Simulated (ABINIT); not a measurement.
# Beyond one shot: CsI (Pm-3m), part 4 of 4

Aim: iterate the self-energy on CsI (Pm-3m) and follow the gap from cycle to cycle.

ABINIT 10.8.3; PBE and many-body steps on it, plane waves. Known limits of the many-body steps: not at the basis limit; no spin-orbit coupling.

So far. Step 20 (Self-consistent COHSEX, cycle 6): Against the cycle before, the gap moves by −0.030 eV.

## Step 22: Screening, 4×4×4 mesh, 118 bands, screening to 108.8 eV

This step: RPA screening on PBE from quasiparticle energies and orbitals, plane waves, norm-conserving pseudopotentials.

Contents of run.abi:

```
acell 3*1.0 Angstrom
rprim 
  4.566700000000 0.000000000000 0.000000000000
  0.000000000000 4.566700000000 0.000000000000
  0.000000000000 0.000000000000 4.566700000000
ntypat 2
znucl 55 53
natom 2
typat 1 2
xred 
  0.000000000000 0.000000000000 0.000000000000
  0.500000000000 0.500000000000 0.500000000000
pp_dirpath "pseudos"
pseudos "Cs.upf, I.upf"
ecut 31
ngkpt 4 4 4
nshiftk 1
shiftk 0 0 0
kptopt 1
chksymbreak 0
istwfk *1
occopt 1
irdwfk 1
optdriver 3
nband 118
ecuteps 4
inclvkb 2
awtr 1
symchi 1
gwcalctyp 27
nfreqre 1
nfreqim 0
irdqps 1
nqptdm 9
qptdm 
  0.2500000000 0.0000000000 0.0000000000
  0.5000000000 0.0000000000 0.0000000000
  0.2500000000 0.2500000000 0.0000000000
  0.5000000000 0.2500000000 0.0000000000
  0.5000000000 0.5000000000 0.0000000000
  0.2500000000 0.2500000000 0.2500000000
  0.5000000000 0.2500000000 0.2500000000
  0.5000000000 0.5000000000 0.2500000000
  0.5000000000 0.5000000000 0.5000000000
indata_prefix "in"
outdata_prefix "out"
tmpdata_prefix "tmp"
```

Contents of mrgscr.stdin:

```
2
merged
q0_SCR
out_SCR
1
```

On the command line:

```console
> OMP_NUM_THREADS=1 mpirun -n 8 abinit run.abi > log; mrgscr < mrgscr.stdin
```

Numbers of over 12 decimals in the logs are rounded to 6 here.

What it wrote:

```text
.Version 10.8.3 of ABINIT. v10.8.2 released Aug 2026.

 Symmetries : space group Pm -3 m (#221); Bravais cP (primitive cubic)
[... echo of the input left out ...]
== DATASET  1 ==================================================================
-   mpi_nproc: 8, omp_nthreads: 1 (-1 if OMP is not activated)

--- !DatasetInfo
iteration_state: {dtset: 1, }
dimensions: {natom: 2, nkpt: 10, mband: 118, nsppol: 1, nspinor: 1, nspden: 1, mpw: 5400, }
cutoff_energies: {ecut:  31.0, pawecutdg:  -1.0, }
[...]
q-point number  1        q = ( 0.250000, 0.000000, 0.000000) [r.l.u.]
--------------------------------------------------------------------------------
[... chi0 elements left out ...]
  Average fulfillment of the sum rule on Im[epsilon] for q-point    2 :    133.48  [%]

--------------------------------------------------------------------------------
  q-point number  2        q = ( 0.500000, 0.000000, 0.000000) [r.l.u.]
--------------------------------------------------------------------------------
[... chi0 elements left out ...]
  Average fulfillment of the sum rule on Im[epsilon] for q-point    3 :    122.79  [%]

 [... 7 further q-points ...]
```

The job ended after 8.2 s (8 MPI ranks of AMD EPYC 9R45, shared host; peak memory 1.6 GiB; 64 s of CPU time).

This step gave:

```yaml
plasma_frequency: 15.22 eV
plane_waves_in_the_screening_matrix: 251
```

This screening reads the quasiparticle levels of the cycle before.

## Step 23: Self-consistent COHSEX, cycle 7

This step: self-consistent COHSEX on PBE, plane waves, norm-conserving pseudopotentials.

Changes to run.abi since step 22:

```diff
@@ -23,14 +23,10 @@
 irdwfk 1
-optdriver 3
+optdriver 4
 nband 118
-ecuteps 4
-inclvkb 2
-awtr 1
-symchi 1
 gwcalctyp 27
-nfreqre 1
-nfreqim 0
-irdqps 1
-nqptdm 9
-qptdm 
+ecutsigx 31
+symsigma 0
+nkptgw 10
+kptgw 
+  0.0000000000 0.0000000000 0.0000000000
   0.2500000000 0.0000000000 0.0000000000
@@ -44,2 +40,17 @@
   0.5000000000 0.5000000000 0.5000000000
+bdgw 
+  1 36
+  1 36
+  1 36
+  1 36
+  1 36
+  1 36
+  1 36
+  1 36
+  1 36
+  1 36
+ecuteps 4
+irdscr 1
+irdqps 1
+rhoqpmix 0.3
 indata_prefix "in"
```

On the command line:

```console
> OMP_NUM_THREADS=1 mpirun -n 8 abinit run.abi > log
```

What it wrote:

```text
.Version 10.8.3 of ABINIT. v10.8.2 released Aug 2026.

 Symmetries : space group Pm -3 m (#221); Bravais cP (primitive cubic)
[... echo of the input left out ...]
== DATASET  1 ==================================================================
-   mpi_nproc: 8, omp_nthreads: 1 (-1 if OMP is not activated)

--- !DatasetInfo
iteration_state: {dtset: 1, }
dimensions: {natom: 2, nkpt: 10, mband: 118, nsppol: 1, nspinor: 1, nspden: 1, mpw: 5400, }
cutoff_energies: {ecut:  31.0, pawecutdg:  -1.0, }
[...]
.  kptgw no:  3; Maximum DeltaE = (   0.009   0.000) for band index:  2
[...]
.  kptgw no:  9; Maximum DeltaE = (   0.010   0.000) for band index:  2
.  kptgw no: 10; Maximum DeltaE = (   0.010  -0.000) for band index:  2

== END DATASET(S) ==============================================================
================================================================================

 -outvars: echo values of variables after computation  --------
           etotal      0.0000000000E+00
            nband         118
             nkpt          10
          spgroup         221
 [... the other variables as echoed above ...]

 Calculation completed.
```

Wall time 71 s (8 MPI ranks); peak memory 5.8 GiB.

This step gave:

```
quasiparticle gap on the mesh                         : 7.243 eV
gap of the density functional on the mesh             : 3.883 eV
k of the valence top                                  : 0.5, 0.5, 0
k of the conduction bottom                            : 0, 0, 0
least direct quasiparticle gap on the computed points : 7.337 eV
```

Against the cycle before, the gap moves by −0.017 eV.

## Step 24: Screening, 4×4×4 mesh, 118 bands, screening to 108.8 eV

This step: RPA screening on PBE, plane waves, norm-conserving pseudopotentials.

Contents of run.abi:

```
acell 3*1.0 Angstrom
rprim 
  4.566700000000 0.000000000000 0.000000000000
  0.000000000000 4.566700000000 0.000000000000
  0.000000000000 0.000000000000 4.566700000000
ntypat 2
znucl 55 53
natom 2
typat 1 2
xred 
  0.000000000000 0.000000000000 0.000000000000
  0.500000000000 0.500000000000 0.500000000000
pp_dirpath "pseudos"
pseudos "Cs.upf, I.upf"
ecut 31
ngkpt 4 4 4
nshiftk 1
shiftk 0 0 0
kptopt 1
chksymbreak 0
istwfk *1
occopt 1
irdwfk 1
optdriver 3
nband 118
ecuteps 4
inclvkb 2
awtr 1
symchi 1
gwcalctyp 27
nfreqre 1
nfreqim 0
mbpt_sciss 3.608 eV
nqptdm 1
qptdm 
  0 0 0
indata_prefix "in"
outdata_prefix "out"
tmpdata_prefix "tmp"
```

What it wrote:

```text
.Version 10.8.3 of ABINIT. v10.8.2 released Aug 2026.

 Symmetries : space group Pm -3 m (#221); Bravais cP (primitive cubic)
[... echo of the input left out ...]
== DATASET  1 ==================================================================
-   mpi_nproc: 8, omp_nthreads: 1 (-1 if OMP is not activated)

--- !DatasetInfo
iteration_state: {dtset: 1, }
dimensions: {natom: 2, nkpt: 10, mband: 118, nsppol: 1, nspinor: 1, nspden: 1, mpw: 5400, }
cutoff_energies: {ecut:  31.0, pawecutdg:  -1.0, }
[...]
[... chi0 elements left out ...]
 For q-point:  0.000010 0.000020 0.000030
  dielectric constant =   2.5026
  dielectric constant without local fields =   2.8976

  Average fulfillment of the sum rule on Im[epsilon] for q-point    1 :    104.20  [%]
[... wings left out ...]
== END DATASET(S) ==============================================================
================================================================================

 -outvars: echo values of variables after computation  --------
           etotal      0.0000000000E+00
            nband         118
             nkpt          10
          spgroup         221
 [... the other variables as echoed above ...]

 Calculation completed.
```

The job ended after 4.2 s (8 MPI ranks; peak memory 1.4 GiB; 32 s of CPU time).

This step gave:

```
ε∞ with local fields, on this mesh, along the program's q direction : 2.503
the same without local fields                                       : 2.898
plasma frequency                                                    : 15.22 eV
plane waves in the screening matrix                                 : 251
```

This screening uses the functional's bands under a rigid shift, the mean opening of the cycle before.

## Step 25: Screening, 4×4×4 mesh, 118 bands, screening to 108.8 eV

This step: RPA screening on PBE from quasiparticle energies and orbitals, plane waves, norm-conserving pseudopotentials.

Changes to run.abi since step 24:

```diff
@@ -32,6 +32,14 @@
 nfreqim 0
-mbpt_sciss 3.608 eV
-nqptdm 1
+irdqps 1
+nqptdm 9
 qptdm 
-  0 0 0
+  0.2500000000 0.0000000000 0.0000000000
+  0.5000000000 0.0000000000 0.0000000000
+  0.2500000000 0.2500000000 0.0000000000
+  0.5000000000 0.2500000000 0.0000000000
+  0.5000000000 0.5000000000 0.0000000000
+  0.2500000000 0.2500000000 0.2500000000
+  0.5000000000 0.2500000000 0.2500000000
+  0.5000000000 0.5000000000 0.2500000000
+  0.5000000000 0.5000000000 0.5000000000
 indata_prefix "in"
```

mrgscr.stdin is that of step 22.

On the command line:

```console
> OMP_NUM_THREADS=1 mpirun -n 8 abinit run.abi > log; mrgscr < mrgscr.stdin
```

What it wrote:

```text
.Version 10.8.3 of ABINIT. v10.8.2 released Aug 2026.

 Symmetries : space group Pm -3 m (#221); Bravais cP (primitive cubic)
[... echo of the input left out ...]
== DATASET  1 ==================================================================
-   mpi_nproc: 8, omp_nthreads: 1 (-1 if OMP is not activated)

--- !DatasetInfo
iteration_state: {dtset: 1, }
dimensions: {natom: 2, nkpt: 10, mband: 118, nsppol: 1, nspinor: 1, nspden: 1, mpw: 5400, }
cutoff_energies: {ecut:  31.0, pawecutdg:  -1.0, }
[...]
q-point number  1        q = ( 0.250000, 0.000000, 0.000000) [r.l.u.]
--------------------------------------------------------------------------------
[... chi0 elements left out ...]
  Average fulfillment of the sum rule on Im[epsilon] for q-point    2 :    133.44  [%]

--------------------------------------------------------------------------------
  q-point number  2        q = ( 0.500000, 0.000000, 0.000000) [r.l.u.]
--------------------------------------------------------------------------------
[... chi0 elements left out ...]
  Average fulfillment of the sum rule on Im[epsilon] for q-point    3 :    122.76  [%]

 [... 7 further q-points ...]
```

It took 8 s on 8 MPI ranks; peak memory 1.6 GiB; 63 s of CPU time.

This step gave:

* plasma frequency: 15.22 eV
* plane waves in the screening matrix: 251

This screening reads the quasiparticle levels of the cycle before.

## Step 26: Self-consistent COHSEX, cycle 8

This step: self-consistent COHSEX on PBE, plane waves, norm-conserving pseudopotentials.

Changes to run.abi since step 25:

```diff
@@ -23,14 +23,10 @@
 irdwfk 1
-optdriver 3
+optdriver 4
 nband 118
-ecuteps 4
-inclvkb 2
-awtr 1
-symchi 1
 gwcalctyp 27
-nfreqre 1
-nfreqim 0
-irdqps 1
-nqptdm 9
-qptdm 
+ecutsigx 31
+symsigma 0
+nkptgw 10
+kptgw 
+  0.0000000000 0.0000000000 0.0000000000
   0.2500000000 0.0000000000 0.0000000000
@@ -44,2 +40,17 @@
   0.5000000000 0.5000000000 0.5000000000
+bdgw 
+  1 36
+  1 36
+  1 36
+  1 36
+  1 36
+  1 36
+  1 36
+  1 36
+  1 36
+  1 36
+ecuteps 4
+irdscr 1
+irdqps 1
+rhoqpmix 0.3
 indata_prefix "in"
```

On the command line:

```console
> OMP_NUM_THREADS=1 mpirun -n 8 abinit run.abi > log
```

What it wrote:

```text
.Version 10.8.3 of ABINIT. v10.8.2 released Aug 2026.

 Symmetries : space group Pm -3 m (#221); Bravais cP (primitive cubic)
[... echo of the input left out ...]
== DATASET  1 ==================================================================
-   mpi_nproc: 8, omp_nthreads: 1 (-1 if OMP is not activated)

--- !DatasetInfo
iteration_state: {dtset: 1, }
dimensions: {natom: 2, nkpt: 10, mband: 118, nsppol: 1, nspinor: 1, nspden: 1, mpw: 5400, }
cutoff_energies: {ecut:  31.0, pawecutdg:  -1.0, }
[...]
.  kptgw no:  3; Maximum DeltaE = (   0.005  -0.000) for band index:  1
[...]
.  kptgw no:  9; Maximum DeltaE = (   0.005   0.000) for band index:  1
.  kptgw no: 10; Maximum DeltaE = (   0.005  -0.000) for band index:  1

== END DATASET(S) ==============================================================
================================================================================

 -outvars: echo values of variables after computation  --------
           etotal      0.0000000000E+00
            nband         118
             nkpt          10
          spgroup         221
 [... the other variables as echoed above ...]

 Calculation completed.
```

Run time: 66 s. Hardware: 8 MPI ranks; peak memory 5.8 GiB.

This step gave:

- quasiparticle gap on the mesh: 7.238 eV
- gap of the density functional on the mesh: 3.883 eV
- k of the valence top: 0.5, 0.5, 0
- k of the conduction bottom: 0, 0, 0
- least direct quasiparticle gap on the computed points: 7.332 eV

Against the cycle before, the gap moves by −0.005 eV.

## Step 27: The runs together

Times are wall times on 8 MPI ranks of AMD EPYC 9R45, shared host, good to a factor of about two. A run's time includes the screening step that it read.

```
                            run   mesh  bands  screening cutoff (eV)  DFT gap (eV)  gap on the mesh (eV)  direct (eV)  ε∞ used  time
                           G0W0  4×4×4    118                  108.8         3.883                 5.591        5.688     3.12  19 s
self-consistent COHSEX, cycle 1  4×4×4    118                  108.8         3.883                 6.626        6.714     3.12  81 s
self-consistent COHSEX, cycle 2  4×4×4    118                  108.8         3.883                 7.261        7.348     2.57  89 s
self-consistent COHSEX, cycle 3  4×4×4    118                  108.8         3.883                 7.359        7.448     2.50  86 s
self-consistent COHSEX, cycle 4  4×4×4    118                  108.8         3.883                 7.334        7.424     2.49  91 s
self-consistent COHSEX, cycle 5  4×4×4    118                  108.8         3.883                 7.290        7.383     2.49  90 s
self-consistent COHSEX, cycle 6  4×4×4    118                  108.8         3.883                 7.260        7.353     2.50  88 s
self-consistent COHSEX, cycle 7  4×4×4    118                  108.8         3.883                 7.243        7.337     2.50  84 s
self-consistent COHSEX, cycle 8  4×4×4    118                  108.8         3.883                 7.238        7.332     2.50  78 s
```

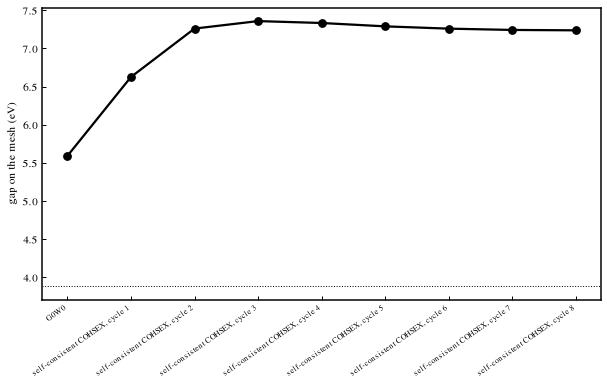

The gap through the cycles; the dotted line is the starting gap.

## Step 28: Results

```
G0W0                            : 5.591 eV
self-consistent COHSEX, cycle 1 : 6.626 eV
self-consistent COHSEX, cycle 2 : 7.261 eV
self-consistent COHSEX, cycle 3 : 7.359 eV
self-consistent COHSEX, cycle 4 : 7.334 eV
self-consistent COHSEX, cycle 5 : 7.290 eV
self-consistent COHSEX, cycle 6 : 7.260 eV
self-consistent COHSEX, cycle 7 : 7.243 eV
self-consistent COHSEX, cycle 8 : 7.238 eV
known limits                    : not at the basis limit; no spin-orbit coupling
```

Only the bands that the input lists are updated; the others, empty or deep, keep the functional's energies or take a rigid shift. Self-consistent COHSEX ends at 7.24 eV, +1.65 eV from G0W0, after 8 cycles that took 11 min beside the first screening; the last moved the gap by 0.005 eV. Bands and cutoff are finite, so the gap is not at the basis limit. The miss can reach some tenths of an eV and take either sign; the mesh is an error of its own. In the updated screening the q = 0 part is built from Kohn-Sham bands under a rigid shift, the other q from the quasiparticle levels. The many-body steps are scalar-relativistic: spin-orbit coupling is not in them.

[Paths, hosts, dates, memory and timing lines, banners, echoed tables and standing remarks are left out of the program output.]

[Logs are printed without paths, hosts, clocks, repeated set-up lines and the standing remarks that a program may print on its own settings, such as how far it seeks lower states.]

[Runs of the session that timed out or met a known fault of the program may be left out.]

[Hosts, paths, dates, database ids (printed as entryN), source tags and the programs' standing remarks are cut or masked in the printed files.]

[G0W0 gaps are taken among the corrected bands and points alone; a level outside them can change the order at an edge.]

[Where the unnamed code stands beside ABINIT at settings called matched, ABINIT's density can come from a denser mesh and the files from another edition; pairs whose starting gaps differed by over 0.03 eV were left out, so agreement reads better than it is.]
